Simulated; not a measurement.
# HfPdSe2: one candidate of a structure search, part 2 of 3

The task: take a trial cell of HfPdSe2 to zero force and stress.

DFT PBE, scalar-relativistic, plane waves, PAW. The steps go on from the part before.

## (4) Coarse relaxation

Input file input.yaml:

```yaml
crystal:
  lattice:
    - [3.75375113, 0.0, 0.0]
    - [0.0, 3.75375113, 0.0]
    - [0.0, 0.0, 5.29961516]
  atoms:
    - { symbol: Hf, position: [0.0, 0.0, 0.0] }
    - { symbol: Pd, position: [0.5, 0.5, 0.5] }
    - { symbol: Se, position: [0.0, 0.0, 0.5] }
    - { symbol: Se, position: [0.5, 0.5, 0.0] }
basis:
  ecutwfc: 420
kpoints:
  mp_grid: { grid: [4, 4, 4] }
hamiltonian:
  xc: pbe
scf:
  occupations: { method: gaussian, width: 0.1 }
  lower_state_search: "off"
output:
  forces: true
  stress: true
  eigenvalues: true
relax:
  adjacent_minimum: "off"
  f_tol: 0.04
  max_steps: 70
  cell: { stress_tol: 0.4 }
```

The run is started by

```console
dft run input.yaml --threads 1 --pin off --max-ram 2560MiB --backend cpu --events-out ev --progress --plain --runs-dir out
```

Log:

```text
Warning: RAYON_NUM_THREADS=1 ignored (pool sized by the plan → 1); use --threads N
Engine: dft, x86_64-unknown-linux-gnu
Pseudopotentials: kind: paw
Pseudopotential: Hf, paw, valence charge 26, recommended cutoff 420 eV (normal), Hf.paw
Pseudopotential: Pd, paw, valence charge 18, recommended cutoff 420 eV (normal), Pd.paw
Pseudopotential: Se, paw, valence charge 16, recommended cutoff 420 eV (normal), Se.paw
Functional definition: PBE
  parameter kappa = 0.804
  parameter beta = 0.06672455060314922
  exchange = pbe_x(kappa = kappa, mu = beta*pi^2/3)
  correlation = pbe_c(beta = beta)
Crystal: 4 atoms, lattice volume = 74.675 Å³
Basis set: ecut = 420 eV, 1465 PW (Γ), exchange–correlation on 54×54×72 points (8 copies of the dense FFT grid, shifted against one another)
Bands: 46, of which v1, the nominal top of the filled ones, is band 38 counted from 1 (37 counted from 0)
Symmetry: 16 space group operations
Space group: P4/mmm (ITA 123), of the structure as read, at distance tolerance 4.2e-5 Å
k-points: 18 of 64
Non-local potential: Hf, projectors of the file, l = 0: 3, l = 1: 2, l = 2: 2, l = 3: 3
Non-local potential: Pd, projectors of the file, l = 0: 2, l = 1: 2, l = 2: 2, l = 3: 1
Non-local potential: Se, projectors of the file, l = 0: 2, l = 1: 2, l = 2: 3, l = 3: 1
PAW form: soft (Blöchl's): semilocal exchange-correlation on the pseudo side does not see the compensation charge
PAW one-centre angular grid: Hf, 590 points (default); XC on 64 Gauss nodes
PAW one-centre angular grid: Pd, 590 points (default); XC on 64 Gauss nodes
PAW one-centre angular grid: Se, 590 points (default); XC on 64 Gauss nodes
Initial density: superposition of atomic densities (neutral atoms: chi_scale 0, normalization atom), corrected by the library's trained network
Initial wavefunctions: pseudopotential atomic-orbital guess
Functional: x = pbe(κ = 0.804, μ = 0.2195149727645171), c = pbe(β = 0.06672455060314922)
SCF iter   1: F=—  HF=-33634.763620 eV  |F-HF|=—  |Δ(HF+E_count)|=         —  Δρ=9.29e-3  dr2=1.29e-1  ethr=1.77e-3  ⟨swp⟩=5.7  Hψ=2789  notcnv=0
preconditioner: auto → Kerker (q_TF=auto, 2.736 Å⁻¹)  [metal: Δε(μ)=0.069 eV  Ē_g=11.479 eV  σ=0.100 eV  W_gap=0.36  n_scr=28 (ndim 8)  ℏωp=27.2 eV  f_vac=0.000  D(μ)=0.97/eV (n_scr^D=2)]
SCF iter   2: F=—  HF=-33634.748559 eV  |F-HF|=—  |Δ(HF+E_count)|=   1.51e-2  Δρ=4.22e-3  dr2=2.47e-2  ethr=1.70e-4  ⟨swp⟩=1.1  Hψ=973  notcnv=0  defer=1
preconditioner: auto → Resta (q_TF=auto, 2.736 Å⁻¹)  ε∞=6.6  [insulator: Δε(μ)=0.141 eV  Ē_g=11.484 eV  σ=0.100 eV  W_gap=0.68  n_scr=28 (ndim 8)  ℏωp=27.2 eV  f_vac=0.000  D(μ)=0.86/eV (n_scr^D=2)  ε∞_Penn≈6.6]
SCF iter   3: F=—  HF=-33634.743684 eV  |F-HF|=—  |Δ(HF+E_count)|=   4.87e-3  Δρ=1.38e-3  dr2=4.24e-3  ethr=3.25e-5  ⟨swp⟩=2.2  Hψ=1022  notcnv=0  defer=1
SCF iter   4: F=—  HF=-33634.742986 eV  |F-HF|=—  |Δ(HF+E_count)|=   6.98e-4  Δρ=6.96e-4  dr2=4.63e-4  ethr=5.58e-6  ⟨swp⟩=2.0  Hψ=1442  notcnv=0  defer=1
SCF iter   5: F=—  HF=-33634.742803 eV  |F-HF|=—  |Δ(HF+E_count)|=   1.83e-4  Δρ=2.80e-4  dr2=9.20e-5  ethr=6.09e-7  ⟨swp⟩=2.0  Hψ=1135  notcnv=0  defer=1
SCF iter   6: F=—  HF=-33634.742733 eV  |F-HF|=—  |Δ(HF+E_count)|=   6.96e-5  Δρ=7.72e-5  dr2=8.41e-6  ethr=1.21e-7  ⟨swp⟩=2.1  Hψ=1178  notcnv=0  defer=4
SCF iter   7: F=—  HF=-33634.742732 eV  |F-HF|=—  |Δ(HF+E_count)|=   1.30e-6  Δρ=3.84e-5  dr2=1.08e-6  ethr=1.11e-8  ⟨swp⟩=2.0  Hψ=1446  notcnv=0  defer=4
SCF iter   8: F=—  HF=-33634.742732 eV  |F-HF|=—  |Δ(HF+E_count)|=   7.46e-8  Δρ=1.36e-5  dr2=1.21e-7  ethr=1.42e-9  ⟨swp⟩=2.1  Hψ=1454  notcnv=0  defer=4
SCF iter   9: F=-33634.742732 eV  HF=-33634.742732 eV  |F-HF|=8.78e-9  |Δ(HF+E_count)|=   1.25e-8  Δρ=3.00e-6  dr2=9.10e-9  ethr=1.32e-10  ⟨swp⟩=8.0  Hψ=3286  notcnv=0
SCF 1 converged in 9 iterations: F = -33634.742732 eV  dr2 = 9.10e-9
relax step   1: F+E_penalty+E_count = -33634.74273196 eV  Δ(F+E_penalty+E_count) = +0.000e0 eV  max|allowed force component| = 2.587e-28 eV/Å  Δτ_max = 0.0000 Å  P = +7.765 GPa  Ω = 74.675 Å³  (9 SCF iters, dr2 threshold 1.00e-7 eV, accepted)
Crystal: 4 atoms, lattice volume = 83.387 Å³
Basis set: ecut = 420 eV, 1659 PW (Γ), exchange–correlation on 54×54×72 points (8 copies of the dense FFT grid, shifted against one another)
Initial density: handed on by an earlier stage of this run
Initial wavefunctions: those handed on with the density
iter 1 solved again at ethr=2.46e-3 eV; its pass at ethr=3.10e-3 eV (dr2=1.87e0 eV) is discarded
SCF iter   1: F=—  HF=-33635.109423 eV  |F-HF|=—  |Δ(HF+E_count)|=         —  Δρ=2.67e-2  dr2=1.87e0  ethr=2.46e-3  ⟨swp⟩=1.1  Hψ=3756  notcnv=0
preconditioner: auto → Resta (q_TF=auto, 2.686 Å⁻¹)  ε∞=6.5  [insulator: Δε(μ)=0.149 eV  Ē_g=11.016 eV  σ=0.100 eV  W_gap=0.68  n_scr=28 (ndim 8)  ℏωp=25.7 eV  f_vac=0.004  D(μ)=1.88/eV (n_scr^D=14)  ε∞_Penn≈6.5]
SCF iter   2: F=—  HF=-33634.881684 eV  |F-HF|=—  |Δ(HF+E_count)|=   2.28e-1  Δρ=1.21e-2  dr2=4.88e-1  ethr=2.46e-3  ⟨swp⟩=2.0  Hψ=1011  notcnv=0  defer=1
SCF iter   3: F=—  HF=-33634.794341 eV  |F-HF|=—  |Δ(HF+E_count)|=   8.73e-2  Δρ=2.78e-3  dr2=1.55e-2  ethr=6.42e-4  ⟨swp⟩=2.3  Hψ=1140  notcnv=0  defer=37
SCF iter   4: F=—  HF=-33634.788085 eV  |F-HF|=—  |Δ(HF+E_count)|=   6.26e-3  Δρ=1.87e-3  dr2=2.52e-3  ethr=2.03e-5  ⟨swp⟩=2.0  Hψ=1449  notcnv=0  defer=38
SCF iter   5: F=—  HF=-33634.787236 eV  |F-HF|=—  |Δ(HF+E_count)|=   8.49e-4  Δρ=7.38e-4  dr2=6.30e-4  ethr=3.32e-6  ⟨swp⟩=2.0  Hψ=1234  notcnv=0  defer=38
SCF iter   6: F=—  HF=-33634.787154 eV  |F-HF|=—  |Δ(HF+E_count)|=   8.21e-5  Δρ=3.55e-4  dr2=1.17e-4  ethr=8.29e-7  ⟨swp⟩=2.0  Hψ=1453  notcnv=0  defer=38
SCF iter   7: F=—  HF=-33634.787008 eV  |F-HF|=—  |Δ(HF+E_count)|=   1.46e-4  Δρ=1.29e-4  dr2=1.59e-5  ethr=1.53e-7  ⟨swp⟩=2.0  Hψ=1423  notcnv=0  defer=38
SCF iter   8: F=—  HF=-33634.787009 eV  |F-HF|=—  |Δ(HF+E_count)|=   1.66e-6  Δρ=4.38e-5  dr2=2.78e-6  ethr=2.09e-8  ⟨swp⟩=2.0  Hψ=1450  notcnv=0  defer=38
SCF iter   9: F=-33634.787008 eV  HF=-33634.787008 eV  |F-HF|=3.17e-7  |Δ(HF+E_count)|=   1.27e-6  Δρ=1.50e-5  dr2=2.91e-7  ethr=5.26e-10  ⟨swp⟩=9.5  Hψ=4403  notcnv=0
SCF 2 converged in 9 iterations: F = -33634.787008 eV  dr2 = 2.91e-7
relax step   2: F+E_penalty+E_count = -33634.78700788 eV  Δ(F+E_penalty+E_count) = -4.428e-2 eV  max|allowed force component| = 1.948e-28 eV/Å  Δτ_max = 0.0000 Å  P = -4.759 GPa  Ω = 83.387 Å³  energy of the carried Pulay correction = -2.096e-3 eV  (9 SCF iters, dr2 threshold 4.00e-7 eV, accepted)
Crystal: 4 atoms, lattice volume = 79.855 Å³
Basis set: ecut = 420 eV, 1531 PW (Γ), exchange–correlation on 54×54×72 points (8 copies of the dense FFT grid, shifted against one another)
iter 1 solved again at ethr=8.09e-4 eV; its pass at ethr=3.10e-3 eV (dr2=6.15e-1 eV) is discarded
SCF iter   1: F=—  HF=-33634.909416 eV  |F-HF|=—  |Δ(HF+E_count)|=         —  Δρ=1.58e-2  dr2=6.15e-1  ethr=8.09e-4  ⟨swp⟩=1.0  Hψ=3883  notcnv=0
preconditioner: auto → Kerker (q_TF=auto, 2.706 Å⁻¹)  [metal: Δε(μ)=0.058 eV  Ē_g=11.148 eV  σ=0.100 eV  W_gap=0.31  n_scr=28 (ndim 8)  ℏωp=26.3 eV  f_vac=0.000  D(μ)=2.79/eV (n_scr^D=20)]
SCF iter   2: F=—  HF=-33634.868132 eV  |F-HF|=—  |Δ(HF+E_count)|=   4.13e-2  Δρ=7.34e-3  dr2=1.71e-1  ethr=8.09e-4  ⟨swp⟩=1.0  Hψ=828  notcnv=0
SCF iter   3: F=—  HF=-33634.851504 eV  |F-HF|=—  |Δ(HF+E_count)|=   1.66e-2  Δρ=2.08e-3  dr2=1.14e-2  ethr=2.25e-4  ⟨swp⟩=1.1  Hψ=829  notcnv=0
SCF iter   4: F=—  HF=-33634.849930 eV  |F-HF|=—  |Δ(HF+E_count)|=   1.57e-3  Δρ=1.23e-3  dr2=1.73e-3  ethr=1.50e-5  ⟨swp⟩=2.0  Hψ=1472  notcnv=0
SCF iter   5: F=—  HF=-33634.849201 eV  |F-HF|=—  |Δ(HF+E_count)|=   7.29e-4  Δρ=5.07e-4  dr2=2.62e-4  ethr=2.28e-6  ⟨swp⟩=2.1  Hψ=1090  notcnv=0
SCF iter   6: F=—  HF=-33634.849118 eV  |F-HF|=—  |Δ(HF+E_count)|=   8.31e-5  Δρ=1.62e-4  dr2=3.61e-5  ethr=3.45e-7  ⟨swp⟩=2.0  Hψ=1278  notcnv=0
SCF iter   7: F=—  HF=-33634.849106 eV  |F-HF|=—  |Δ(HF+E_count)|=   1.20e-5  Δρ=9.12e-5  dr2=1.12e-5  ethr=4.74e-8  ⟨swp⟩=2.0  Hψ=1317  notcnv=0
SCF iter   8: F=—  HF=-33634.849106 eV  |F-HF|=—  |Δ(HF+E_count)|=   3.39e-7  Δρ=2.73e-5  dr2=1.03e-6  ethr=1.48e-8  ⟨swp⟩=2.0  Hψ=1282  notcnv=0
SCF iter   9: F=-33634.849105 eV  HF=-33634.849105 eV  |F-HF|=1.99e-7  |Δ(HF+E_count)|=   1.10e-6  Δρ=9.21e-6  dr2=1.74e-7  ethr=5.26e-10  ⟨swp⟩=9.0  Hψ=3992  notcnv=0
SCF 3 converged in 9 iterations: F = -33634.849105 eV  dr2 = 1.74e-7
relax step   3: F+E_penalty+E_count = -33634.84910514 eV  Δ(F+E_penalty+E_count) = -6.210e-2 eV  max|allowed force component| = 1.902e-29 eV/Å  Δτ_max = 0.0000 Å  P = -0.590 GPa  Ω = 79.855 Å³  energy of the carried Pulay correction = -1.273e-3 eV  (9 SCF iters, dr2 threshold 4.00e-7 eV, accepted)
Crystal: 4 atoms, lattice volume = 79.381 Å³
iter 1 solved again at ethr=1.07e-5 eV; its pass at ethr=3.10e-3 eV (dr2=8.11e-3 eV) is discarded
SCF iter   1: F=—  HF=-33634.851121 eV  |F-HF|=—  |Δ(HF+E_count)|=         —  Δρ=1.83e-3  dr2=8.29e-3  ethr=1.07e-5  ⟨swp⟩=1.6  Hψ=2736  notcnv=0
preconditioner: auto → Resta (q_TF=auto, 2.709 Å⁻¹)  ε∞=6.6  [insulator: Δε(μ)=0.136 eV  Ē_g=11.184 eV  σ=0.100 eV  W_gap=0.65  n_scr=28 (ndim 8)  ℏωp=26.4 eV  f_vac=0.000  D(μ)=1.46/eV (n_scr^D=6)  ε∞_Penn≈6.6]
SCF iter   2: F=—  HF=-33634.850402 eV  |F-HF|=—  |Δ(HF+E_count)|=   7.19e-4  Δρ=8.32e-4  dr2=2.08e-3  ethr=1.07e-5  ⟨swp⟩=1.0  Hψ=828  notcnv=0
SCF iter   3: F=—  HF=-33634.850188 eV  |F-HF|=—  |Δ(HF+E_count)|=   2.14e-4  Δρ=2.65e-4  dr2=1.29e-4  ethr=2.74e-6  ⟨swp⟩=2.0  Hψ=980  notcnv=0
SCF iter   4: F=—  HF=-33634.850045 eV  |F-HF|=—  |Δ(HF+E_count)|=   1.44e-4  Δρ=1.41e-4  dr2=1.79e-5  ethr=1.69e-7  ⟨swp⟩=2.0  Hψ=1399  notcnv=0
SCF iter   5: F=—  HF=-33634.850044 eV  |F-HF|=—  |Δ(HF+E_count)|=   2.69e-7  Δρ=4.07e-5  dr2=8.75e-7  ethr=2.36e-8  ⟨swp⟩=2.0  Hψ=1495  notcnv=0
SCF iter   6: F=-33634.850044 eV  HF=-33634.850044 eV  |F-HF|=1.89e-7  |Δ(HF+E_count)|=   7.74e-8  Δρ=8.57e-6  dr2=7.21e-8  ethr=5.26e-10  ⟨swp⟩=6.3  Hψ=3637  notcnv=0
SCF 4 converged in 6 iterations: F = -33634.850044 eV  dr2 = 7.21e-8
relax step   4: F+E_penalty+E_count = -33634.85004401 eV  Δ(F+E_penalty+E_count) = -9.389e-4 eV  max|allowed force component| = 3.918e-29 eV/Å  Δτ_max = 0.0000 Å  P = +0.060 GPa  Ω = 79.381 Å³  energy of the carried Pulay correction = -1.158e-3 eV  (6 SCF iters, dr2 threshold 4.00e-7 eV, accepted)
Basis set: ecut = 420 eV, 1531 PW (Γ), exchange–correlation on 54×54×80 points (8 copies of the dense FFT grid, shifted against one another)
Initial wavefunctions: pseudopotential atomic-orbital guess (no wavefunctions were taken with the density)
iter 1 solved again at ethr=7.23e-8 eV; its pass at ethr=3.10e-3 eV (dr2=5.50e-5 eV) is discarded
SCF iter   1: F=—  HF=-33634.847988 eV  |F-HF|=—  |Δ(HF+E_count)|=         —  Δρ=8.04e-4  dr2=1.18e-5  ethr=7.23e-8  ⟨swp⟩=3.0  Hψ=4856  notcnv=0
preconditioner: auto → Resta (q_TF=auto, 2.709 Å⁻¹)  ε∞=6.6  [insulator: Δε(μ)=0.158 eV  Ē_g=11.186 eV  σ=0.100 eV  W_gap=0.74  n_scr=28 (ndim 8)  ℏωp=26.4 eV  f_vac=0.000  D(μ)=1.20/eV (n_scr^D=6)  ε∞_Penn≈6.6]
SCF iter   2: F=—  HF=-33634.850266 eV  |F-HF|=—  |Δ(HF+E_count)|=   2.28e-3  Δρ=4.08e-4  dr2=3.22e-6  ethr=1.56e-8  ⟨swp⟩=2.0  Hψ=1440  notcnv=0
SCF iter   3: F=—  HF=-33634.850986 eV  |F-HF|=—  |Δ(HF+E_count)|=   7.20e-4  Δρ=1.10e-4  dr2=2.48e-7  ethr=4.24e-9  ⟨swp⟩=2.0  Hψ=1166  notcnv=0
SCF iter   4: F=—  HF=-33634.851043 eV  |F-HF|=—  |Δ(HF+E_count)|=   5.64e-5  Δρ=3.77e-6  dr2=4.54e-9  ethr=3.26e-10  ⟨swp⟩=2.1  Hψ=1372  notcnv=0
iter 5 did not close the SCF: its close was put off for the readings that it lacked (scf_convergence_deferred on its scf_iter line)
SCF iter   5: F=-33634.851043 eV  HF=-33634.851043 eV  |F-HF|=8.73e-11  |Δ(HF+E_count)|=   1.60e-8  Δρ=1.12e-6  dr2=8.65e-10  ethr=5.97e-12  ⟨swp⟩=2.0  Hψ=1504  notcnv=0
SCF iter   6: F=-33634.851043 eV  HF=-33634.851043 eV  |F-HF|=2.91e-11  |Δ(HF+E_count)|=  2.18e-10  Δρ=4.81e-7  dr2=1.77e-10  ethr=1.14e-12  ⟨swp⟩=2.4  Hψ=2973  notcnv=0
SCF 5 converged in 6 iterations: F = -33634.851043 eV  dr2 = 1.77e-10
relax step   5: F+E_penalty+E_count = -33634.85104257 eV  Δ(F+E_penalty+E_count) = -9.986e-4 eV  max|allowed force component| = 3.846e-29 eV/Å  Δτ_max = 0.0000 Å  P = +0.049 GPa  Ω = 79.381 Å³  stress off target by 6.04e-2 GPa  SCF on the basis re-selected at this cell (its energy is not comparable with the rows above)  (6 SCF iters)
basis re-selected at this cell: Δ(F+E_penalty+E_count) = -9.986e-4 eV, ΔP = -0.010 GPa vs the last step (what re-selecting the basis moved, of the pressure what is left beyond the Pulay correction that the steps carried, after the strain that the cell walked since its last selection, with what the two solves' SCF thresholds leave and, on support functions, any second-order correction that the steps lacked; it is no measure of the basis error at this ecutwfc). The dense FFT grid was sized anew with the basis: this SCF ran on 27×27×40 points, the steps before it on 27×27×36, so part of this shift can come from that change (see relax.cell in the input reference). This SCF's stress stands 6.04e-2 GPa from its target on what of the cell is left free (relax.cell.stress_tol is 4.00e-1 GPa) and its largest allowed force component is 3.85e-29 eV/Å (relax.f_tol is 4.00e-2 eV/Å): within both
SCF converged after 6 iterations
Free energy (F): -33634.851043 eV
Harris-Foulkes:  -33634.851043 eV  (|F-HF|=2.91e-11)
Internal energy: -33634.845047 eV  (E = F + TS)
E sigma→0 (E₀):  -33634.848045 eV
Entropy (-TS):   -0.005996 eV (-1.499 meV/atom)
Fermi energy:    15.833179 eV
--- Per-component energies (eV) ---
  E_band       = -889.146897
  E_kinetic    = 1174.904148
  E_local      = -11808.272609  (includes V_loc(G=0)·N_el)
  E_nonlocal   = -2215.638219
  E_hartree    = 5550.908248
  E_xc         = -676.588486
  E_vxc        = -673.807843  (∫ρ·V_xc dr)
  E_paw        = -14501.296120  (= ΣΔE_a)
  E_vpaw       = 1531.851313  (= ΣTr[D̂ρ^β])
  E_aug_tail   = -0.000977  (compensation charges beyond the density's cutoff)
  E_ewald      = -11158.861033
  E_smearing   = -0.005996  (= −TS)
  E_closure    = 0.000000  (closes the sum)
  Σ components = -33634.851043   (vs F -33634.851043, Δ=0.00e0)
--- Forces (eV/Å), atoms counted from 1 ---
  atom   1  Hf     0.00000000     0.00000000     0.00000000
  atom   2  Pd    -0.00000000     0.00000000     0.00000000
  atom   3  Se    -0.00000000     0.00000000     0.00000000
  atom   4  Se     0.00000000     0.00000000    -0.00000000
  max |Σ_I F_I| component: 5.36e-29 eV/Å
--- Stress (GPa, compression-positive) ---
        0.060364       0.000000      -0.000000
        0.000000       0.060364       0.000000
       -0.000000       0.000000       0.026921
  P = ⅓ Tr σ = 0.0492 GPa (0.492 kbar)
--- Band table (eV; the first three rows and the last of 18) ---
  k-point 0: bands = ["-68.1867", "-47.9917", "-34.0640", "-33.9166", "-33.9166", "-33.3048", "-33.2886", "-33.2886", "-33.2698", "-33.2527", "-32.5877", "-32.5859", "-32.5449", "-32.5449", "-32.5417", "-16.6814", "-16.5917", "-16.5917", "0.3599", "1.8068", "2.0147", "2.0241", "2.0241", "2.0374", "2.0496", "2.0778", "2.0778", "10.0113", "12.1523", "12.1523", "12.5226", "13.2266", "13.2266", "13.2790", "13.3705", "13.7444", "13.8765", "13.8765", "13.9288", "15.9651", "16.5421", "16.5421", "16.8799", "17.1455", "17.6176", "23.8929"]
  k-point 1: bands = ["-68.1867", "-47.9917", "-34.0657", "-33.9166", "-33.9166", "-33.3030", "-33.2885", "-33.2885", "-33.2698", "-33.2527", "-32.5877", "-32.5859", "-32.5449", "-32.5449", "-32.5420", "-16.6822", "-16.5916", "-16.5916", "0.4975", "1.7339", "2.0244", "2.0244", "2.0374", "2.0495", "2.0692", "2.0778", "2.0778", "9.7599", "11.5666", "12.0460", "12.0460", "12.6287", "13.0320", "13.0320", "13.2918", "13.7789", "14.0374", "14.0374", "14.5153", "15.9402", "17.0844", "17.0844", "17.1061", "18.1317", "19.5717", "23.0140"]
  k-point 2: bands = ["-68.1867", "-47.9917", "-34.0674", "-33.9167", "-33.9167", "-33.3012", "-33.2884", "-33.2884", "-33.2698", "-33.2527", "-32.5877", "-32.5859", "-32.5449", "-32.5449", "-32.5422", "-16.6831", "-16.5915", "-16.5915", "0.6598", "1.6527", "2.0248", "2.0248", "2.0373", "2.0495", "2.0779", "2.0779", "2.1073", "10.0440", "10.0583", "11.9568", "11.9568", "12.7699", "12.8589", "12.8589", "13.3048", "13.5947", "14.2000", "14.2000", "14.8336", "15.9152", "16.9488", "17.6548", "17.6548", "20.3050", "22.1077", "22.7089"]
  k-point 17: bands = ["-68.1865", "-47.9890", "-34.0668", "-33.9204", "-33.9204", "-33.3011", "-33.2885", "-33.2885", "-33.2695", "-33.2518", "-32.5878", "-32.5851", "-32.5450", "-32.5450", "-32.5420", "-16.6723", "-16.6507", "-16.6507", "1.2937", "1.9257", "2.0221", "2.0221", "2.0316", "2.0556", "2.0820", "2.0820", "2.4749", "10.2672", "10.2672", "10.4138", "10.4854", "10.8307", "10.8307", "13.7528", "13.7528", "14.0293", "14.2269", "14.4950", "16.5834", "16.5834", "16.6951", "18.1025", "18.2727", "20.6849", "22.7308", "22.7985"]
--- Relaxed structure (4 steps of the walk, 4 accepted, 1 SCFs on fresh bases) ---
  F+E_penalty+E_count = -33634.85104257 eV   max|allowed force component| = 3.846e-29 eV/Å   (the final SCF, on the basis selected at the relaxed cell)
  cell:  # Å, volume = 79.3809 Å³
    - [3.8337466662560415, -6.008723835567394e-34, 0.0]
    - [-6.008723835567394e-34, 3.8337466662560415, 0.0]
    - [0.0, 0.0, 5.400938742399045]
  atoms:
    - { symbol: Hf, position: [-2.977579921566525e-33, -9.777855360932013e-35, 0.0] }
    - { symbol: Pd, position: [0.49999999999999994, 0.49999999999999994, 0.5] }
    - { symbol: Se, position: [-8.737063659753636e-34, 3.1264460784163797e-34, 0.5] }
    - { symbol: Se, position: [0.49999999999999994, 0.49999999999999994, 0.0] }
```

Wall time 30 s (1 thread of Intel Xeon at 2.70GHz, shared host); peak memory 0.43 GiB.

Relaxation path:

```csv
step,energy from step 1 (eV/cell),largest force component (eV/Å),pressure (GPa),volume (Å³)
1,0.0000,0.0000,7.77,74.68
2,-0.0443,0.0000,-4.76,83.39
3,-0.1064,0.0000,-0.59,79.86
4,-0.1073,0.0000,0.06,79.38
5,-0.1083,0.0000,0.05,79.38
```

Step 1 is the start. Step 5 repeats the geometry before it on a plane-wave basis chosen anew for that cell, so its energy need not be comparable with the rows above.

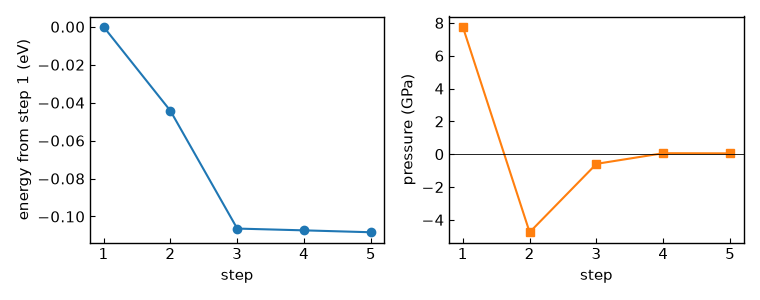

Energy and pressure along the relaxation.

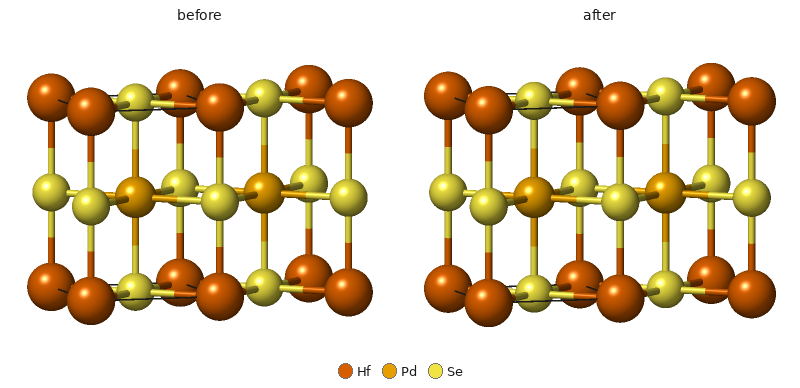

Before and after, at one scale.

|  | before | after | change |
| --- | --- | --- | --- |
| a (Å) | 3.754 | 3.834 | +2.1 % |
| b (Å) | 3.754 | 3.834 | +2.1 % |
| c (Å) | 5.300 | 5.401 | +1.9 % |
| volume (Å³/atom) | 18.67 | 19.85 | +6.3 % |
| shortest distance (Å) | 2.650 | 2.700 | +1.9 % |
| space group (0.01 Å) | P4/mmm | P4/mmm | same |

The run keeps the 16 symmetry operations of the start, so it could not have lowered the symmetry.

[end of part 2 of 3]
